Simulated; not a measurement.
# Zr11PO24: geometry relaxation (part 1 of 4)

- system: Zr11PO24 (defect cell, 36 atoms in the cell)
- method: DFT PBE, scalar-relativistic, plane waves, PAW, spin-polarised

The structure derives from an entry of the Crystallography Open Database. Figures and captions count atoms from 1; the log counts them from 0 in places.

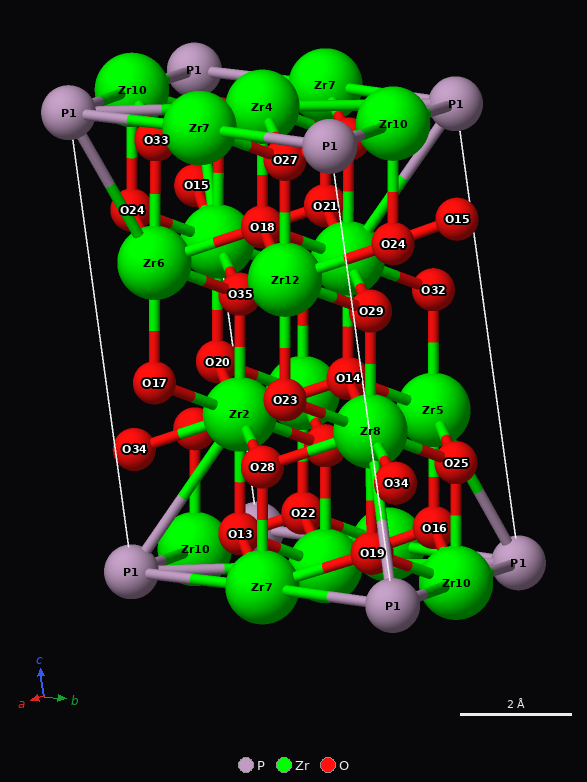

Fig. 1: The input geometry (ball-and-stick view of the cell of the calculation, seen slightly off an axis; atoms are numbered from 1 in the order of the input). An atom can appear more than once, as a periodic image.

Input
```yaml
crystal:
  lattice:
    - [-5.07, 5.07, 0.0]
    - [0.0, 5.07, 5.07]
    - [2.535, 7.605, -5.07]
  atoms:
    - { symbol: P, position: [0.0042722818, -0.0002369567, -0.0027335152], spin: 0.5 }
    - { symbol: Zr, position: [0.666667, 0.333333, 0.333333] }
    - { symbol: Zr, position: [0.333333, 0.666667, 0.666667] }
    - { symbol: Zr, position: [0.5, 0.5, 0.0] }
    - { symbol: Zr, position: [0.166667, 0.833333, 0.333333] }
    - { symbol: Zr, position: [0.833333, 0.166667, 0.666667] }
    - { symbol: Zr, position: [0.0, 0.5, 0.0] }
    - { symbol: Zr, position: [0.666667, 0.833333, 0.333333] }
    - { symbol: Zr, position: [0.333333, 0.166667, 0.666667] }
    - { symbol: Zr, position: [0.5, 0.0, 0.0] }
    - { symbol: Zr, position: [0.166667, 0.333333, 0.333333] }
    - { symbol: Zr, position: [0.833333, 0.666667, 0.666667] }
    - { symbol: O, position: [0.7923055743, 0.3338981907, 0.0852940009], spin: 0.5 }
    - { symbol: O, position: [0.458333, 0.666667, 0.416667] }
    - { symbol: O, position: [0.1223564541, 0.0040337473, 0.7570359352], spin: 0.5 }
    - { symbol: O, position: [0.2876237786, 0.8358715659, 0.0884641126], spin: 0.5 }
    - { symbol: O, position: [0.958333, 0.166667, 0.416667] }
    - { symbol: O, position: [0.625, 0.5, 0.75] }
    - { symbol: O, position: [0.7919690732, 0.8386910398, 0.0794877449], spin: 0.5 }
    - { symbol: O, position: [0.458333, 0.166667, 0.416667] }
    - { symbol: O, position: [0.125, 0.5, 0.75] }
    - { symbol: O, position: [0.291667, 0.333333, 0.083333] }
    - { symbol: O, position: [0.958333, 0.666667, 0.416667] }
    - { symbol: O, position: [0.625, 0.0, 0.75] }
    - { symbol: O, position: [0.375, 0.0, 0.25] }
    - { symbol: O, position: [0.041667, 0.333333, 0.583333] }
    - { symbol: O, position: [0.708333, 0.666667, 0.916667] }
    - { symbol: O, position: [0.875, 0.5, 0.25] }
    - { symbol: O, position: [0.541667, 0.833333, 0.583333] }
    - { symbol: O, position: [0.2041770318, 0.1728644897, 0.9226421713], spin: 0.5 }
    - { symbol: O, position: [0.375, 0.5, 0.25] }
    - { symbol: O, position: [0.041667, 0.833333, 0.583333] }
    - { symbol: O, position: [0.6969623755, 0.1679899316, 0.9216166338], spin: 0.5 }
    - { symbol: O, position: [0.8655939606, 0.0050726002, 0.2511165132], spin: 0.5 }
    - { symbol: O, position: [0.541667, 0.333333, 0.583333] }
    - { symbol: O, position: [0.2061738459, 0.6680961229, 0.9148108424], spin: 0.5 }
magnetization:
  spin_polarized: true
basis:
  ecutwfc: 420
  fft_grid_basis: typed
kpoints:
  mp_grid: { grid: [2, 2, 2] }
hamiltonian:
  xc: pbe
  pseudopotentials: { kind: paw }
scf:
  occupations: { method: gaussian, width: 0.05 }
output:
  forces: true
  stress: false
  eigenvalues: false
  bader: false
  write_density: false
  volumetric_format: npy
  populations: true
relax:
  adjacent_minimum: "off"
  max_steps: 30
  f_tol: 0.05
```

Launch command:
```bash
dft run input.yaml --threads 4 --pin off --max-ram 10240MiB --backend cpu --events-out ev --progress --plain --runs-dir out
```

Log
```
settings of this run that can trade accuracy for cost: output.eigenvalues: false. Do not mix this run's numbers with those of runs without the same settings; the input reference describes each key
Engine: dft, aarch64-unknown-linux-gnu
Pseudopotentials: kind: paw
Pseudopotential: P, paw, valence charge 5, recommended cutoff 420 eV (normal), P.paw
Pseudopotential: Zr, paw, valence charge 12, recommended cutoff 420 eV (normal), Zr.paw
Pseudopotential: O, paw, valence charge 6, recommended cutoff 420 eV (normal), O.paw
Functional definition: PBE
  parameter kappa = 0.804
  parameter beta = 0.06672455060314922
  exchange = pbe_x(kappa = kappa, mu = beta*pi^2/3)
  correlation = pbe_c(beta = beta)
Crystal: 36 atoms, lattice volume = 390.972 Å³
Basis set: ecut = 420 eV, 7567 PW (Γ), exchange–correlation on 96×96×128 points (8 copies of the dense FFT grid, shifted against one another)
Bands: 179, of which v1, the nominal top of the filled ones, is band 141 counted from 1 (140 counted from 0)
Symmetry: 1 space group operations
Space group: P1 (ITA 1), of the structure as read, at distance tolerance 7.3e-5 Å
Magnetic group: BNS 1.1 (UNI 1), of the structure as read, at distance tolerance 7.3e-5 Å
k-points: 8
Non-local potential: P, projectors of the file, l = 0: 2, l = 1: 2, l = 2: 2
Non-local potential: Zr, projectors of the file, l = 0: 3, l = 1: 2, l = 2: 2, l = 3: 2
Non-local potential: O, projectors of the file, l = 0: 2, l = 1: 2, l = 2: 1
PAW form: soft (Blöchl's): semilocal exchange-correlation on the pseudo side does not see the compensation charge
PAW one-centre angular grid: P, 110 points (default); XC on 64 Gauss nodes
PAW one-centre angular grid: Zr, 590 points (default); XC on 64 Gauss nodes
PAW one-centre angular grid: O, 110 points (default); XC on 64 Gauss nodes
Initial density: superposition of atomic densities (chi_scale 0.1, normalization cell, long waves kept (reshape's long-wave potential 0.34 eV rms))
Starting moments: Σ|m| = 4.5 μB on 9 of 36 sites
Initial wavefunctions: pseudopotential atomic-orbital guess
Functional: x = pbe(κ = 0.804, μ = 0.2195149727645171), c = pbe(β = 0.06672455060314922)
SCF iter   1: F=—  HF=-60439.934171 eV  |F-HF|=—  |Δ(HF+E_count)|=         —  Δρ=4.57e-2 (↑4.57e-2 ↓3.58e-2)  dr2=5.58e1  dr2_m=8.73e-1  M=0.504 μB ∫|m|=1.636 μB  β_m=0.30  ethr=3.10e-3  ⟨swp⟩=5.3  Hψ=10528  notcnv=0  defer=112
Mixer restart at iter 1: flushing history
preconditioner: auto → Kerker (q_TF=auto, 2.582 Å⁻¹)  [metal: Δε(μ)=0.018 eV  Ē_g=16.389 eV  σ=0.050 eV  W_gap=0.20  n_scr=108 (ndim 8)  ℏωp=30.2 eV  f_vac=0.000  D(μ)=6.15/eV (n_scr^D=26)]
spin=Collinear: Kerker preconditioning applied to the charge; magnetization (m = ρ↑ − ρ↓) channel mixes plain (no charge-response kernel on spin).
SCF iter   2: F=—  HF=-60439.107476 eV  |F-HF|=—  |Δ(HF+E_count)|=   8.27e-1  Δρ=2.89e-2 (↑2.89e-2 ↓2.66e-2)  dr2=2.72e1  dr2_m=5.70e-1  M=0.500 μB ∫|m|=1.179 μB  β_m=0.56  ethr=3.10e-3  ⟨swp⟩=3.0  Hψ=4870  notcnv=0  defer=488
SCF iter   3: F=—  HF=-60447.097490 eV  |F-HF|=—  |Δ(HF+E_count)|=    7.99e0  Δρ=1.02e-2 (↑9.69e-3 ↓1.02e-2)  dr2=3.90e0  dr2_m=3.64e-2  M=0.581 μB ∫|m|=0.703 μB  β_m=0.66  ethr=3.10e-3  ⟨swp⟩=2.9  Hψ=4571  notcnv=0  defer=474
SCF iter   4: F=—  HF=-60446.782104 eV  |F-HF|=—  |Δ(HF+E_count)|=   3.15e-1  Δρ=4.81e-3 (↑3.90e-3 ↓4.81e-3)  dr2=5.02e-1  dr2_m=6.85e-3  M=0.685 μB ∫|m|=0.708 μB  β_m=0.83  ethr=1.39e-3  ⟨swp⟩=3.2  Hψ=4545  notcnv=0  defer=497
SCF iter   5: F=—  HF=-60447.233367 eV  |F-HF|=—  |Δ(HF+E_count)|=   4.51e-1  Δρ=2.75e-3 (↑2.75e-3 ↓2.68e-3)  dr2=2.11e-1  dr2_m=2.21e-3  M=0.791 μB ∫|m|=0.816 μB  β_m=0.81  ethr=1.79e-4  ⟨swp⟩=3.1  Hψ=4343  notcnv=0  defer=496
SCF iter   6: F=—  HF=-60447.233120 eV  |F-HF|=—  |Δ(HF+E_count)|=         —  Δρ=1.49e-3 (↑1.13e-3 ↓1.49e-3)  dr2=8.64e-2  dr2_m=1.29e-3  M=0.857 μB ∫|m|=0.889 μB  β_m=0.81  ethr=7.51e-5  ⟨swp⟩=2.1  Hψ=4174  notcnv=0  defer=497
Mixer restart at iter 6: flushing history
SCF iter   7: F=—  HF=-60447.229326 eV  |F-HF|=—  |Δ(HF+E_count)|=   3.79e-3  Δρ=8.66e-4 (↑8.66e-4 ↓7.33e-4)  dr2=4.43e-2  dr2_m=1.68e-4  M=0.862 μB ∫|m|=0.901 μB  β_m=0.91  ethr=3.07e-5  ⟨swp⟩=2.3  Hψ=3808  notcnv=0  defer=497
SCF iter   8: F=—  HF=-60447.227675 eV  |F-HF|=—  |Δ(HF+E_count)|=   1.65e-3  Δρ=7.95e-4 (↑7.43e-4 ↓7.95e-4)  dr2=2.24e-2  dr2_m=1.40e-5  M=0.874 μB ∫|m|=0.917 μB  β_m=0.82  ethr=1.58e-5  ⟨swp⟩=2.1  Hψ=4042  notcnv=0  defer=495
SCF iter   9: F=—  HF=-60447.225085 eV  |F-HF|=—  |Δ(HF+E_count)|=   2.59e-3  Δρ=3.30e-4 (↑3.30e-4 ↓3.08e-4)  dr2=6.02e-3  dr2_m=4.67e-5  M=0.870 μB ∫|m|=0.916 μB  β_m=0.91  ethr=7.96e-6  ⟨swp⟩=2.0  Hψ=4065  notcnv=0  defer=495
SCF iter  10: F=—  HF=-60447.224113 eV  |F-HF|=—  |Δ(HF+E_count)|=   9.72e-4  Δρ=2.08e-4 (↑1.93e-4 ↓2.08e-4)  dr2=1.38e-3  dr2_m=3.44e-6  M=0.867 μB ∫|m|=0.912 μB  β_m=0.84  ethr=2.14e-6  ⟨swp⟩=2.0  Hψ=3824  notcnv=0  defer=495
SCF iter  11: F=—  HF=-60447.223859 eV  |F-HF|=—  |Δ(HF+E_count)|=   2.54e-4  Δρ=8.48e-5 (↑7.24e-5 ↓8.48e-5)  dr2=9.11e-5  dr2_m=9.30e-7  M=0.860 μB ∫|m|=0.905 μB  β_m=0.92  ethr=4.90e-7  ⟨swp⟩=2.0  Hψ=4136  notcnv=0  defer=495
SCF iter  12: F=—  HF=-60447.223997 eV  |F-HF|=—  |Δ(HF+E_count)|=   1.38e-4  Δρ=4.10e-5 (↑4.03e-5 ↓4.10e-5)  dr2=2.78e-5  dr2_m=5.08e-7  M=0.859 μB ∫|m|=0.904 μB  β_m=0.93  ethr=3.24e-8  ⟨swp⟩=2.0  Hψ=4412  notcnv=0  defer=495
SCF iter  13: F=—  HF=-60447.224004 eV  |F-HF|=—  |Δ(HF+E_count)|=   7.01e-6  Δρ=3.03e-5 (↑2.48e-5 ↓3.03e-5)  dr2=1.03e-5  dr2_m=2.18e-7  M=0.858 μB ∫|m|=0.903 μB  β_m=0.90  ethr=9.91e-9  ⟨swp⟩=1.4  Hψ=7338  notcnv=0
SCF iter  14: F=-60447.224007 eV  HF=-60447.224006 eV  |F-HF|=1.09e-7  |Δ(HF+E_count)|=   2.00e-6  Δρ=1.25e-5 (↑1.05e-5 ↓1.25e-5)  dr2=2.01e-6  dr2_m=7.17e-8  M=0.858 μB ∫|m|=0.902 μB  ethr=3.66e-9  ⟨swp⟩=2.5  Hψ=5279  notcnv=0
SCF 1 converged in 14 iterations: F = -60447.224007 eV  dr2 = 2.01e-6
  greatest PAW one-centre occupation: 0.995 electrons in one spin orbital (limit 2), on the Zr atom at site 9 (counted from 0), in its partial waves of l = 0
relax step   1: F+E_penalty+E_count = -60447.22400655 eV  Δ(F+E_penalty+E_count) = +0.000e0 eV  max|allowed force component| = 1.117e0 eV/Å  Δτ_max = 0.0000 Å  (14 SCF iters, dr2 threshold 6.25e-5 eV, accepted)
Initial density: handed on by an earlier stage of this run
Starting moments: Σ|m| = 4.5 μB on 9 of 36 sites; this step starts from the density that it was given
Initial wavefunctions: those handed on with the density
iter 1 solved again at ethr=2.30e-5 eV; its pass at ethr=3.10e-3 eV (dr2=6.47e-2 eV) is discarded
SCF iter   1: F=—  HF=-60447.491944 eV  |F-HF|=—  |Δ(HF+E_count)|=         —  Δρ=4.20e-3 (↑3.38e-3 ↓4.20e-3)  dr2=6.53e-2  dr2_m=2.14e-2  M=0.807 μB ∫|m|=0.859 μB  β_m=0.65  ethr=2.30e-5  ⟨swp⟩=2.0  Hψ=9255  notcnv=0  defer=492
preconditioner: auto → Resta (q_TF=auto, 2.582 Å⁻¹)  ε∞=4.4  [insulator: Δε(μ)=0.065 eV  Ē_g=16.459 eV  σ=0.050 eV  W_gap=0.56  n_scr=108 (ndim 8)  ℏωp=30.2 eV  f_vac=0.023  D(μ)=5.26/eV (n_scr^D=26)  ε∞_Penn≈4.4]
spin=Collinear: Resta preconditioning applied to the charge; magnetization (m = ρ↑ − ρ↓) channel mixes plain (no charge-response kernel on spin).
SCF iter   2: F=—  HF=-60447.504206 eV  |F-HF|=—  |Δ(HF+E_count)|=   1.23e-2  Δρ=1.65e-3 (↑1.51e-3 ↓1.65e-3)  dr2=1.00e-2  dr2_m=4.00e-3  M=0.824 μB ∫|m|=0.866 μB  β_m=0.59  ethr=2.30e-5  ⟨swp⟩=2.0  Hψ=4170  notcnv=0  defer=492
SCF iter   3: F=—  HF=-60447.508876 eV  |F-HF|=—  |Δ(HF+E_count)|=   4.67e-3  Δρ=7.09e-4 (↑6.65e-4 ↓7.09e-4)  dr2=2.91e-3  dr2_m=6.42e-4  M=0.828 μB ∫|m|=0.868 μB  β_m=0.63  ethr=3.57e-6  ⟨swp⟩=2.0  Hψ=4315  notcnv=0  defer=492
SCF iter   4: F=—  HF=-60447.509729 eV  |F-HF|=—  |Δ(HF+E_count)|=   8.52e-4  Δρ=1.81e-4 (↑1.81e-4 ↓1.50e-4)  dr2=3.24e-4  dr2_m=2.27e-5  M=0.834 μB ∫|m|=0.873 μB  β_m=0.70  ethr=1.04e-6  ⟨swp⟩=2.0  Hψ=4223  notcnv=0  defer=492
iter 5 did not close the SCF: its close was put off for a magnetic moment that had not settled (scf_convergence_deferred on its scf_iter line)
SCF iter   5: F=-60447.509757 eV  HF=-60447.509782 eV  |F-HF|=2.50e-5  |Δ(HF+E_count)|=   5.34e-5  Δρ=6.81e-5 (↑6.81e-5 ↓6.67e-5)  dr2=5.52e-5  dr2_m=1.49e-6  M=0.836 μB ∫|m|=0.874 μB  β_m=0.69  ethr=2.78e-8  ⟨swp⟩=2.0  Hψ=8826  notcnv=0
iter 6 did not close the SCF: its close was put off for a magnetic moment that had not settled (scf_convergence_deferred on its scf_iter line)
SCF iter   6: F=-60447.509787 eV  HF=-60447.509786 eV  |F-HF|=1.28e-6  |Δ(HF+E_count)|=   3.68e-6  Δρ=2.41e-5 (↑2.35e-5 ↓2.41e-5)  dr2=5.21e-6  dr2_m=6.82e-7  M=0.838 μB ∫|m|=0.876 μB  β_m=0.83  ethr=1.96e-8  ⟨swp⟩=1.6  Hψ=7164  notcnv=0
SCF iter   7: F=-60447.509788 eV  HF=-60447.509789 eV  |F-HF|=1.44e-6  |Δ(HF+E_count)|=   3.66e-6  Δρ=1.48e-5 (↑1.48e-5 ↓1.46e-5)  dr2=2.46e-6  dr2_m=1.63e-7  M=0.840 μB ∫|m|=0.878 μB  ethr=1.85e-9  ⟨swp⟩=1.0  Hψ=7326  notcnv=0
SCF 2 converged in 7 iterations: F = -60447.509788 eV  dr2 = 2.46e-6
[... from here on the iterations of each SCF are left out, up to the last one ...]
relax step   2: F+E_penalty+E_count = -60447.50978800 eV  Δ(F+E_penalty+E_count) = -2.858e-1 eV  max|allowed force component| = 6.294e-1 eV/Å  Δτ_max = 0.0813 Å  (7 SCF iters, dr2 threshold 7.80e-5 eV, accepted)
preconditioner: auto → Resta (q_TF=auto, 2.582 Å⁻¹)  ε∞=4.4  [insulator: Δε(μ)=0.068 eV  Ē_g=16.460 eV  σ=0.050 eV  W_gap=0.55  n_scr=108 (ndim 8)  ℏωp=30.2 eV  f_vac=0.023  D(μ)=4.93/eV (n_scr^D=26)  ε∞_Penn≈4.4]
spin=Collinear: Resta preconditioning applied to the charge; magnetization (m = ρ↑ − ρ↓) channel mixes plain (no charge-response kernel on spin).
SCF 3 converged in 7 iterations: F = -60447.580289 eV  dr2 = 2.86e-7
relax step   3: F+E_penalty+E_count = -60447.58028863 eV  Δ(F+E_penalty+E_count) = -7.050e-2 eV  max|allowed force component| = 5.192e-1 eV/Å  Δτ_max = 0.0326 Å  (7 SCF iters, dr2 threshold 2.48e-5 eV, accepted)
preconditioner: auto → Kerker (q_TF=auto, 2.489 Å⁻¹)  [metal: Δε(μ)=0.049 eV  Ē_g=16.462 eV  σ=0.050 eV  W_gap=0.50  n_scr=100 (ndim 8)  ℏωp=30.2 eV  f_vac=0.023  D(μ)=3.45/eV (n_scr^D=16)]
spin=Collinear: Kerker preconditioning applied to the charge; magnetization (m = ρ↑ − ρ↓) channel mixes plain (no charge-response kernel on spin).
preconditioner: auto → Resta (q_TF=auto, 2.582 Å⁻¹)  ε∞=4.4  [insulator: Δε(μ)=0.064 eV  Ē_g=16.462 eV  σ=0.050 eV  W_gap=0.62  n_scr=108 (ndim 8)  ℏωp=30.2 eV  f_vac=0.023  D(μ)=2.81/eV (n_scr^D=12)  ε∞_Penn≈4.4]
spin=Collinear: Resta preconditioning applied to the charge; magnetization (m = ρ↑ − ρ↓) channel mixes plain (no charge-response kernel on spin).
SCF 4 converged in 6 iterations: F = -60447.659986 eV  dr2 = 4.33e-6
relax step   4: F+E_penalty+E_count = -60447.65998597 eV  Δ(F+E_penalty+E_count) = -7.970e-2 eV  max|allowed force component| = 6.970e-1 eV/Å  Δτ_max = 0.0521 Å  (6 SCF iters, dr2 threshold 8.56e-5 eV, accepted)
preconditioner: auto → Resta (q_TF=auto, 2.582 Å⁻¹)  ε∞=4.4  [insulator: Δε(μ)=0.237 eV  Ē_g=16.502 eV  σ=0.050 eV  W_gap=1.00  n_scr=108 (ndim 8)  ℏωp=30.2 eV  f_vac=0.023  D(μ)=0.02/eV (n_scr^D=0)  ε∞_Penn≈4.4]
spin=Collinear: Resta preconditioning applied to the charge; magnetization (m = ρ↑ − ρ↓) channel mixes plain (no charge-response kernel on spin).
SCF 5 converged in 7 iterations: F = -60448.267573 eV  dr2 = 8.43e-6
relax step   5: F+E_penalty+E_count = -60448.26757314 eV  Δ(F+E_penalty+E_count) = -6.076e-1 eV  max|allowed force component| = 1.368e0 eV/Å  Δτ_max = 0.1899 Å  (7 SCF iters, dr2 threshold 1.00e-4 eV, accepted)
preconditioner: auto → Resta (q_TF=auto, 2.582 Å⁻¹)  ε∞=4.3  [insulator: Δε(μ)=0.485 eV  Ē_g=16.574 eV  σ=0.050 eV  W_gap=1.00  n_scr=108 (ndim 8)  ℏωp=30.2 eV  f_vac=0.023  D(μ)=0.00/eV (n_scr^D=0)  ε∞_Penn≈4.3]
spin=Collinear: Resta preconditioning applied to the charge; magnetization (m = ρ↑ − ρ↓) channel mixes plain (no charge-response kernel on spin).
SCF 6 converged in 7 iterations: F = -60449.106030 eV  dr2 = 3.55e-6
relax step   6: F+E_penalty+E_count = -60449.10602971 eV  Δ(F+E_penalty+E_count) = -8.385e-1 eV  max|allowed force component| = 9.954e-1 eV/Å  Δτ_max = 0.1950 Å  (7 SCF iters, dr2 threshold 1.00e-4 eV, accepted)
preconditioner: auto → Resta (q_TF=auto, 2.582 Å⁻¹)  ε∞=4.3  [insulator: Δε(μ)=0.801 eV  Ē_g=16.668 eV  σ=0.050 eV  W_gap=1.00  n_scr=108 (ndim 8)  ℏωp=30.2 eV  f_vac=0.022  D(μ)=0.00/eV (n_scr^D=0)  ε∞_Penn≈4.3]
spin=Collinear: Resta preconditioning applied to the charge; magnetization (m = ρ↑ − ρ↓) channel mixes plain (no charge-response kernel on spin).
SCF 7 converged in 7 iterations: F = -60449.641772 eV  dr2 = 9.21e-6
```

The run behind this (36 atoms in its input) took 3.8 min (wall time) on 4 threads of Arm Neoverse V2, with a peak memory of 2.2 GiB. The host was shared with other jobs. The program was a development build.
